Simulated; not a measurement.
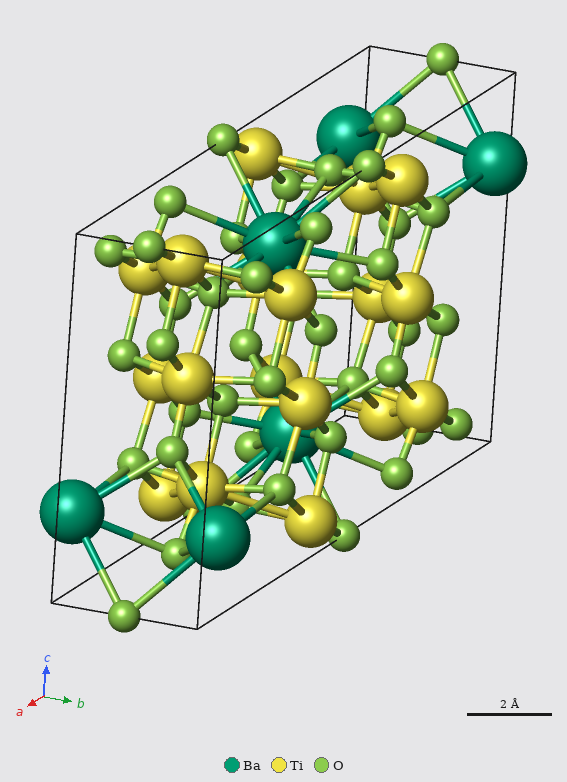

*The structure as given in the input (ball-and-stick view of the cell 2 times as large as that of the calculation, set on its symmetry axes, seen slightly off an axis). An atom can appear more than once, as a periodic image.*

## Ba₂Ti₆O₁₃: single-point calculation (part 1 of 2)

- system: Ba₂Ti₆O₁₃ (C2/m, 21 atoms in the cell)
- method: DFT PBEsol, scalar-relativistic, plane waves, PAW, spin-polarised

The structure derives from a Materials Project entry. Figures and captions count atoms from 1; the log counts them from 0 in places.

The program's output
```
Engine: dft, x86_64-unknown-linux-gnu
Pseudopotentials: kind: paw
Pseudopotential: Ba, paw, valence charge 10, recommended cutoff 420 eV (normal), Ba.paw
Pseudopotential: Ti, paw, valence charge 12, recommended cutoff 420 eV (normal), Ti.paw
Pseudopotential: O, paw, valence charge 6, recommended cutoff 420 eV (normal), O.paw
Functional definition: PBEsol
  exchange = pbesol_x
  correlation = pbesol_c
Crystal: 21 atoms, lattice volume = 268.706 Å³
Basis set: ecut = 420 eV, 5243 PW (Γ), exchange–correlation on 108×108×128 points (8 copies of the dense FFT grid, shifted against one another)
Bands: 107, of which v1, the nominal top of the filled ones, is band 85 counted from 1 (84 counted from 0)
Symmetry: 4 space group operations
Space group: C2/m (ITA 12), of the structure as read, at distance tolerance 6.5e-5 Å
Magnetic group: BNS 12.58 (UNI 65), of the structure as read, at distance tolerance 6.5e-5 Å
k-points: 26 of 72
Non-local potential: Ba, projectors of the file, l = 0: 3, l = 1: 2, l = 2: 2, l = 3: 2
Non-local potential: Ti, projectors of the file, l = 0: 3, l = 1: 2, l = 2: 3, l = 3: 1
Non-local potential: O, projectors of the file, l = 0: 2, l = 1: 2, l = 2: 1
PAW form: soft (Blöchl's): semilocal exchange-correlation on the pseudo side does not see the compensation charge
PAW frozen core: Ba, regenerated for the run's functional, and the local potential with it (the file was generated under x = pbe(κ = 0.804, μ = 0.2195149727645171), c = pbe(β = 0.06672455060314922))
PAW frozen core: Ti, regenerated for the run's functional, and the local potential with it (the file was generated under x = pbe(κ = 0.804, μ = 0.2195149727645171), c = pbe(β = 0.06672455060314922))
PAW frozen core: O, regenerated for the run's functional, and the local potential with it (the file was generated under x = pbe(κ = 0.804, μ = 0.2195149727645171), c = pbe(β = 0.06672455060314922))
PAW one-centre angular grid: Ba, 194 points (default); XC on 64 Gauss nodes
PAW one-centre angular grid: Ti, 590 points (default); XC on 64 Gauss nodes
PAW one-centre angular grid: O, 110 points (default); XC on 64 Gauss nodes
Initial density: superposition of atomic densities (chi_scale 0.1, normalization cell, long waves kept (reshape's long-wave potential 0.21 eV rms))
Starting moments: Σ|m| = 2 μB on 2 of 21 sites
Initial wavefunctions: pseudopotential atomic-orbital guess
Functional: x = pbesol(κ = 0.804, μ = 0.12345679012345678), c = pbesol(β = 0.046)
SCF iter   1: F=—  HF=-33894.986440 eV  |F-HF|=—  |Δ(HF+E_count)|=         —  Δρ=3.22e-2 (↑3.22e-2 ↓3.05e-2)  dr2=1.31e1  dr2_m=7.97e-1  M=0.739 μB ∫|m|=1.029 μB  β_m=0.30  ethr=3.10e-3  ⟨swp⟩=7.1  Hψ=24675  notcnv=0
preconditioner: auto → Kerker (q_TF=auto, 2.528 Å⁻¹)  [metal: Δε(μ)=0.002 eV  Ē_g=10.635 eV  σ=0.100 eV  W_gap=0.01  n_scr=68 (ndim 8)  ℏωp=24.6 eV  f_vac=0.014  D(μ)=6.78/eV (n_scr^D=48)]
spin=Collinear: Kerker preconditioning applied to the charge; magnetization (m = ρ↑ − ρ↓) channel mixes plain (no charge-response kernel on spin).
SCF iter   2: F=—  HF=-33894.396260 eV  |F-HF|=—  |Δ(HF+E_count)|=   5.90e-1  Δρ=2.24e-2 (↑2.14e-2 ↓2.24e-2)  dr2=7.52e0  dr2_m=3.71e-1  M=0.818 μB ∫|m|=1.049 μB  β_m=0.30  ethr=3.10e-3  ⟨swp⟩=2.0  Hψ=6798  notcnv=0  defer=718
SCF iter   3: F=—  HF=-33893.598798 eV  |F-HF|=—  |Δ(HF+E_count)|=   7.97e-1  Δρ=1.27e-2 (↑1.27e-2 ↓1.25e-2)  dr2=2.65e0  dr2_m=2.00e-1  M=0.819 μB ∫|m|=1.014 μB  β_m=0.30  ethr=3.10e-3  ⟨swp⟩=3.3  Hψ=12103  notcnv=0  defer=714
SCF iter   4: F=—  HF=-33893.049867 eV  |F-HF|=—  |Δ(HF+E_count)|=   5.49e-1  Δρ=9.14e-3 (↑9.14e-3 ↓8.81e-3)  dr2=8.37e-1  dr2_m=1.10e-1  M=0.806 μB ∫|m|=0.981 μB  β_m=0.30  ethr=1.56e-3  ⟨swp⟩=3.3  Hψ=9398  notcnv=0  defer=716
SCF iter   5: F=—  HF=-33892.918731 eV  |F-HF|=—  |Δ(HF+E_count)|=   1.31e-1  Δρ=7.05e-3 (↑6.97e-3 ↓7.05e-3)  dr2=4.13e-1  dr2_m=6.31e-2  M=0.773 μB ∫|m|=0.936 μB  β_m=0.30  ethr=4.92e-4  ⟨swp⟩=3.1  Hψ=9648  notcnv=0  defer=712
SCF iter   6: F=—  HF=-33892.915038 eV  |F-HF|=—  |Δ(HF+E_count)|=   3.69e-3  Δρ=4.77e-3 (↑4.77e-3 ↓4.61e-3)  dr2=1.36e-1  dr2_m=3.76e-2  M=0.738 μB ∫|m|=0.887 μB  β_m=0.30  ethr=2.43e-4  ⟨swp⟩=2.3  Hψ=7134  notcnv=0  defer=714
SCF iter   7: F=—  HF=-33892.921222 eV  |F-HF|=—  |Δ(HF+E_count)|=   6.18e-3  Δρ=3.49e-3 (↑3.49e-3 ↓3.45e-3)  dr2=6.28e-2  dr2_m=2.32e-2  M=0.705 μB ∫|m|=0.844 μB  β_m=0.30  ethr=8.01e-5  ⟨swp⟩=2.4  Hψ=7388  notcnv=0  defer=713
SCF iter   8: F=—  HF=-33892.928475 eV  |F-HF|=—  |Δ(HF+E_count)|=   7.25e-3  Δρ=2.69e-3 (↑2.69e-3 ↓2.55e-3)  dr2=2.16e-2  dr2_m=1.46e-2  M=0.679 μB ∫|m|=0.809 μB  β_m=0.30  ethr=3.70e-5  ⟨swp⟩=2.6  Hψ=7702  notcnv=0  defer=717
Mixer restart at iter 8: flushing history
spin-set hold released at iteration 8 (site moments contracting): the magnetisation degrees of freedom join the quasi-Newton model from the next iteration; the mixer history was flushed
SCF iter   9: F=—  HF=-33892.932365 eV  |F-HF|=—  |Δ(HF+E_count)|=   3.89e-3  Δρ=2.16e-3 (↑2.16e-3 ↓2.04e-3)  dr2=1.81e-2  dr2_m=9.48e-3  M=0.653 μB ∫|m|=0.775 μB  β_m=0.58  ethr=1.27e-5  ⟨swp⟩=1.3  Hψ=5091  notcnv=0  defer=717
SCF iter  10: F=—  HF=-33892.939675 eV  |F-HF|=—  |Δ(HF+E_count)|=   7.31e-3  Δρ=7.79e-4 (↑6.51e-4 ↓7.79e-4)  dr2=7.34e-3  dr2_m=9.54e-4  M=0.530 μB ∫|m|=0.619 μB  β_m=0.75  ethr=1.06e-5  ⟨swp⟩=2.0  Hψ=7224  notcnv=0  defer=716
SCF iter  11: F=—  HF=-33892.941110 eV  |F-HF|=—  |Δ(HF+E_count)|=   1.44e-3  Δρ=6.14e-4 (↑6.14e-4 ↓4.85e-4)  dr2=5.27e-3  dr2_m=3.96e-4  M=0.437 μB ∫|m|=0.506 μB  β_m=0.79  ethr=4.31e-6  ⟨swp⟩=2.1  Hψ=7614  notcnv=0  defer=710
SCF iter  12: F=—  HF=-33892.942108 eV  |F-HF|=—  |Δ(HF+E_count)|=   9.98e-4  Δρ=4.83e-4 (↑4.72e-4 ↓4.83e-4)  dr2=2.81e-3  dr2_m=1.66e-4  M=0.323 μB ∫|m|=0.371 μB  β_m=0.71  ethr=3.10e-6  ⟨swp⟩=2.1  Hψ=8027  notcnv=0  defer=708
SCF iter  13: F=—  HF=-33892.942374 eV  |F-HF|=—  |Δ(HF+E_count)|=   2.66e-4  Δρ=2.91e-4 (↑2.70e-4 ↓2.91e-4)  dr2=6.31e-4  dr2_m=9.58e-5  M=0.240 μB ∫|m|=0.275 μB  β_m=0.79  ethr=1.65e-6  ⟨swp⟩=2.0  Hψ=7882  notcnv=0  defer=702
SCF iter  14: F=—  HF=-33892.942614 eV  |F-HF|=—  |Δ(HF+E_count)|=   2.40e-4  Δρ=2.03e-4 (↑1.93e-4 ↓2.03e-4)  dr2=2.79e-4  dr2_m=5.68e-5  M=0.189 μB ∫|m|=0.216 μB  β_m=0.90  ethr=3.71e-7  ⟨swp⟩=2.1  Hψ=8858  notcnv=0  defer=690
SCF iter  15: F=—  HF=-33892.942751 eV  |F-HF|=—  |Δ(HF+E_count)|=   1.36e-4  Δρ=1.61e-4 (↑1.61e-4 ↓1.54e-4)  dr2=1.45e-4  dr2_m=3.57e-5  M=0.156 μB ∫|m|=0.179 μB  β_m=0.95  ethr=1.64e-7  ⟨swp⟩=2.2  Hψ=8647  notcnv=0  defer=690
SCF iter  16: F=—  HF=-33892.942843 eV  |F-HF|=—  |Δ(HF+E_count)|=   9.26e-5  Δρ=1.54e-4 (↑9.83e-5 ↓1.54e-4)  dr2=1.03e-4  dr2_m=2.32e-5  M=0.122 μB ∫|m|=0.140 μB  β_m=0.94  ethr=8.53e-8  ⟨swp⟩=2.0  Hψ=9095  notcnv=0  defer=690
SCF iter  17: F=—  HF=-33892.942890 eV  |F-HF|=—  |Δ(HF+E_count)|=   4.73e-5  Δρ=1.14e-4 (↑1.14e-4 ↓8.51e-5)  dr2=8.35e-5  dr2_m=1.37e-5  M=0.092 μB ∫|m|=0.106 μB  β_m=0.86  ethr=6.07e-8  ⟨swp⟩=2.0  Hψ=9293  notcnv=0  defer=686
SCF iter  18: F=—  HF=-33892.943022 eV  |F-HF|=—  |Δ(HF+E_count)|=   1.31e-4  Δρ=7.29e-5 (↑5.49e-5 ↓7.29e-5)  dr2=4.11e-5  dr2_m=4.71e-6  M=0.059 μB ∫|m|=0.068 μB  β_m=0.78  ethr=4.91e-8  ⟨swp⟩=2.1  Hψ=9704  notcnv=0  defer=682
SCF iter  19: F=—  HF=-33892.943036 eV  |F-HF|=—  |Δ(HF+E_count)|=   1.45e-5  Δρ=5.63e-5 (↑5.63e-5 ↓4.06e-5)  dr2=2.34e-5  dr2_m=1.79e-6  M=0.035 μB ∫|m|=0.040 μB  β_m=0.74  ethr=2.42e-8  ⟨swp⟩=2.1  Hψ=9364  notcnv=0  defer=681
SCF iter  20: F=—  HF=-33892.943043 eV  |F-HF|=—  |Δ(HF+E_count)|=   6.40e-6  Δρ=3.33e-5 (↑2.74e-5 ↓3.33e-5)  dr2=1.01e-5  dr2_m=8.14e-7  M=0.025 μB ∫|m|=0.028 μB  β_m=0.77  ethr=1.37e-8  ⟨swp⟩=2.0  Hψ=7512  notcnv=0  defer=681
SCF iter  21: F=—  HF=-33892.943049 eV  |F-HF|=—  |Δ(HF+E_count)|=   6.08e-6  Δρ=2.37e-5 (↑2.37e-5 ↓1.74e-5)  dr2=8.76e-6  dr2_m=2.61e-7  M=0.015 μB ∫|m|=0.017 μB  β_m=0.82  ethr=5.95e-9  ⟨swp⟩=2.2  Hψ=9326  notcnv=0  defer=681
SCF iter  22: F=—  HF=-33892.943051 eV  |F-HF|=—  |Δ(HF+E_count)|=   1.81e-6  Δρ=2.03e-5 (↑1.85e-5 ↓2.03e-5)  dr2=4.88e-6  dr2_m=1.64e-7  M=0.011 μB ∫|m|=0.013 μB  β_m=0.73  ethr=5.15e-9  ⟨swp⟩=2.0  Hψ=7091  notcnv=0  defer=681
SCF iter  23: F=—  HF=-33892.943052 eV  |F-HF|=—  |Δ(HF+E_count)|=   8.76e-7  Δρ=1.02e-5 (↑1.02e-5 ↓8.07e-6)  dr2=3.30e-6  dr2_m=5.06e-8  M=0.006 μB ∫|m|=0.007 μB  β_m=0.73  ethr=2.87e-9  ⟨swp⟩=2.0  Hψ=7986  notcnv=0  defer=681
SCF iter  24: F=—  HF=-33892.943052 eV  |F-HF|=—  |Δ(HF+E_count)|=   1.13e-7  Δρ=9.85e-6 (↑9.33e-6 ↓9.85e-6)  dr2=1.18e-6  dr2_m=2.06e-8  M=0.004 μB ∫|m|=0.004 μB  β_m=0.59  ethr=1.94e-9  ⟨swp⟩=2.0  Hψ=7374  notcnv=0  defer=681
SCF iter  25: F=—  HF=-33892.943052 eV  |F-HF|=—  |Δ(HF+E_count)|=   1.40e-7  Δρ=4.38e-6 (↑4.38e-6 ↓2.98e-6)  dr2=2.96e-7  dr2_m=1.17e-8  M=0.003 μB ∫|m|=0.003 μB  β_m=0.56  ethr=6.92e-10  ⟨swp⟩=2.1  Hψ=8166  notcnv=0  defer=677
iter 26 did not close the SCF: its close was put off for a magnetic moment that had not settled (scf_convergence_deferred on its scf_iter line)
SCF iter  26: F=-33892.943052 eV  HF=-33892.943052 eV  |F-HF|=3.15e-8  |Δ(HF+E_count)|=   1.63e-8  Δρ=2.26e-6 (↑1.69e-6 ↓2.26e-6)  dr2=9.79e-8  dr2_m=4.08e-9  M=0.002 μB ∫|m|=0.002 μB  β_m=0.56  ethr=5.88e-11  ⟨swp⟩=12.3  Hψ=30054  notcnv=0
iter 27 did not close the SCF: its close was put off for a magnetic moment that had not settled (scf_convergence_deferred on its scf_iter line)
SCF iter  27: F=-33892.943052 eV  HF=-33892.943052 eV  |F-HF|=5.69e-9  |Δ(HF+E_count)|=   1.17e-8  Δρ=1.58e-6 (↑1.58e-6 ↓1.32e-6)  dr2=2.98e-8  dr2_m=2.77e-9  M=0.001 μB ∫|m|=0.002 μB  β_m=0.66  ethr=5.76e-11  ⟨swp⟩=2.0  Hψ=13690  notcnv=0
iter 28 did not close the SCF: its close was put off for a magnetic moment that had not settled (scf_convergence_deferred on its scf_iter line)
SCF iter  28: F=-33892.943052 eV  HF=-33892.943052 eV  |F-HF|=6.72e-9  |Δ(HF+E_count)|=   2.87e-8  Δρ=8.61e-7 (↑6.96e-7 ↓8.61e-7)  dr2=1.52e-8  dr2_m=4.53e-10  M=0.001 μB ∫|m|=0.001 μB  β_m=0.68  ethr=1.75e-11  ⟨swp⟩=2.1  Hψ=16241  notcnv=0
SCF iter  29: F=-33892.943052 eV  HF=-33892.943052 eV  |F-HF|=2.66e-9  |Δ(HF+E_count)|=   4.18e-9  Δρ=6.48e-7 (↑6.48e-7 ↓5.58e-7)  dr2=4.93e-9  dr2_m=1.65e-10  M=0.000 μB ∫|m|=0.000 μB  ethr=8.93e-12  ⟨swp⟩=1.8  Hψ=13729  notcnv=0
WARN: the starting moments were not kept: the SCF closed with an absolute magnetisation of 3.6e-4 μB, where they sum to 2 μB in size (2 sites). That is at most 0.1 of that sum. Measured as dr2_m measures the in/out step, that magnetisation stands 1.4e-8 eV from none, at or under the dr2_threshold of 1.0e-7 eV: it is no larger than a step whose dr2_m would equal this threshold. The system may hold no moment; this SCF shows only that its start led to no more than that. To try another start: raise the starting moments (crystal.atoms[].spin, magnetization.per_species, magnetization.initial_magnetization, or on a non-collinear deck that types none of these the spinor_matrix: blocks that start its atoms; where the total moment is fixed, keep their sum and leave initial_magnetization as it is; typed ones take the place of any that the run laid by itself, positive ones on a crystal's lanthanoids without a Hubbard term where scf.initial_density.shell_occupations: [] is typed) or, if the notice of its spin-set hold's release reads "site moments contracting" or "site moments show no strong build", lengthen the hold (scf.mixing.spin_hold: { on: { confirm: 4 } }). Each may lead to a state that holds a moment. A second SCF, from the converged charge density, with the starting moments and any scf.initial_density.shell_occupations laid on it anew, would have followed, and was not run: the deck does not ask for one (magnetization.retry_lost_moments is false, the default). To let it run, set magnetization.retry_lost_moments: true and run the deck again, where that key's refused combinations let it; where memory then withholds it, that run's warning says so.
SCF 1 converged in 29 iterations: F = -33892.943052 eV  dr2 = 4.93e-9
  greatest PAW one-centre occupation: 0.999 electrons in one spin orbital (limit 2), on the Ti atom at site 3 (counted from 0), in its partial waves of l = 0
```

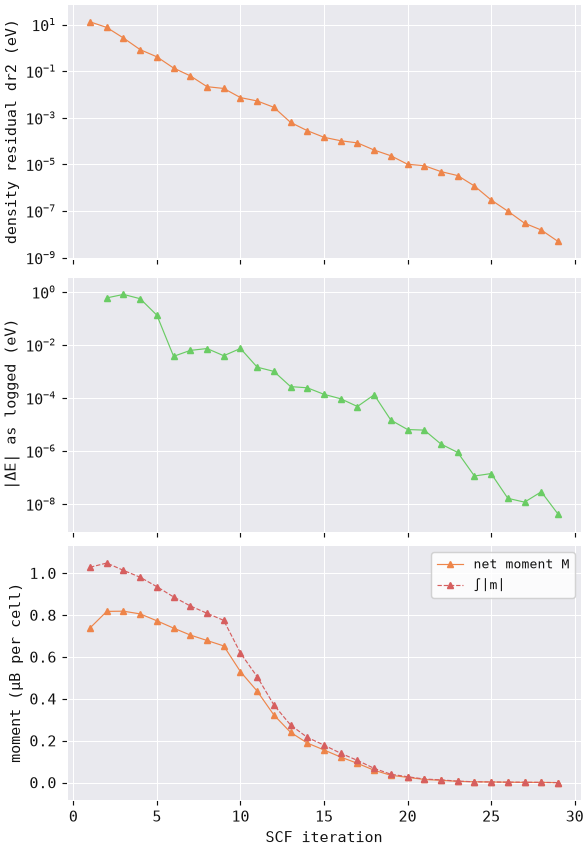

*Convergence of the self-consistent field: density residual dr2, size of the energy change and magnetic moment against the SCF iteration.*

The residual falls at every step. The net moment goes from 0.7 to 0.0 μB per cell, and ∫|m| falls to zero.

```
SCF converged after 29 iterations
Magnetization: 0.0003 μB (85.0002 up, 84.9998 down)
Absolute magnetization: 0.0004 μB (∫|ρ↑−ρ↓|, with the PAW one-centre terms)
Spin contamination: 0.0000 ħ² per cell (⟨S²⟩ above its minimum at these occupations)
Per-site moments (μB) at R_I (Å): [(4.3049300947645206e-7, 1.133143675816134), (4.3049300950546987e-7, 1.1331436758161342), (8.351545421241193e-6, 0.7418277741569537), (8.351545421243692e-6, 0.7418277741569541), (6.066720397092693e-5, 0.7578052674894717), (6.066720397087547e-5, 0.7578052674894717), (2.9076882510168036e-5, 0.7882429874823943), (2.907688251020154e-5, 0.7882429874823941), (4.930498770008399e-6, 0.7934295972656441), (-6.107990023420582e-7, 0.7489993106993903), (-6.107990023158304e-7, 0.7489993106993903), (-1.020378730041172e-6, 0.7418277741569541), (-1.0203787301103484e-6, 0.7418277741569537), (-4.953074327226065e-6, 0.7578052674894717), (-4.9530743272605615e-6, 0.7578052674894717), (7.757843210222302e-7, 0.8410349686666551), (1.3921731979751074e-6, 0.8189064207009646), (1.3921731980207213e-6, 0.8189064207009646), (-8.029659771003503e-7, 0.8260481839402031), (-8.029659771593965e-7, 0.8260481839402029), (7.75784320980121e-7, 0.8410349686666546)]
Free energy (F): -33892.943052 eV
Harris-Foulkes:  -33892.943052 eV  (|F-HF|=2.66e-9)
Internal energy: -33892.903143 eV  (E = F + TS)
E sigma→0 (E₀):  -33892.923097 eV
Entropy (-TS):   -0.039909 eV (-1.900 meV/atom)
Fermi energy:    11.173984 eV
--- Per-component energies (eV) ---
  E_band       = -1226.340591
  E_kinetic    = 4247.082147
  E_local      = -13556.859386  (includes V_loc(G=0)·N_el)
  E_nonlocal   = 775.063566
  E_hartree    = 5538.835100
  E_xc         = -1870.505080
  E_vxc        = -2228.286080  (∫ρ·V_xc dr)
  E_paw        = -18383.662417  (= ΣΔE_a)
  E_vpaw       = -1541.041240  (= ΣTr[D̂ρ^β])
  E_aug_tail   = 0.032337  (compensation charges beyond the density's cutoff)
  E_ewald      = -10644.487326
  E_core_change = 1.597915  (= ΣΔE_core)
  E_smearing   = -0.039909  (= −TS)
  E_closure    = 0.000000  (closes the sum)
  Σ components = -33892.943052   (vs F -33892.943052, Δ=0.00e0)
```

The PBEsol single point behind this (21 atoms in its input) needed 2.2 min of wall time on 4 threads of Intel Xeon at 2.5 GHz (Skylake/Cascade Lake), with a peak memory of 1.8 GiB. Launch command: `dft run input.yaml --threads 4 --pin off --max-ram 10240MiB --backend cpu --events-out ev --progress --plain --runs-dir out`. The host was shared with other jobs. The program was a development build.
